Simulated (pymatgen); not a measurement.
# X-ray and neutron powder patterns of MnRh

MnRh in the cubic space group Pm3̄m; a = 3.044 Å. Both patterns were computed from this one structure by kinematic theory, for Cr Kα radiation (2.2910 Å) and neutrons of 1.594 Å (nuclear scattering alone). The axis d doesn’t depend on the wavelength, so lines of the same planes stand at the same place.

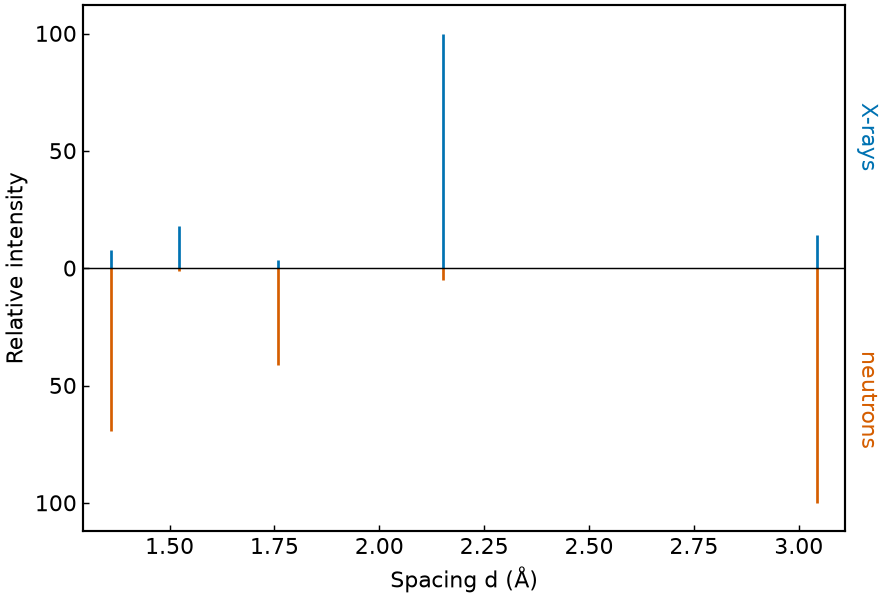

In the range that both cover, (110) (d = 2.152 Å) is the strongest line with X-rays and (100) (d = 3.044 Å) with neutrons. (100) goes from 14 % with X-rays to 100 % with neutrons. (110) goes from 100 % with X-rays to 5 % with neutrons. X-rays scatter from electrons, so Rh with 45 of them outweighs Mn with 25, and the atoms' scattering falls off towards small d. Neutrons scatter from nuclei, without such a fall-off, and with scattering lengths that have nothing to do with the number of electrons: 5.9 fm for Rh and −3.7 fm for Mn. The negative sign of Mn means a phase opposite to that of the other nuclei. The X-ray pattern was computed with B factors of 1.0 to 1.1 Å², the neutron pattern with B factors of 1.4 to 1.6 Å². Both patterns are scaled to their strongest line in the range shown; lines under about 1 % are missing.

Wall times of the underlying runs (pymatgen, MnRh), all on 1 thread of Arm Neoverse V2, shared host:

| run | wall time |
| --- | --- |
| X-ray powder pattern | 1.4 s |
| neutron powder pattern | 1.4 s |
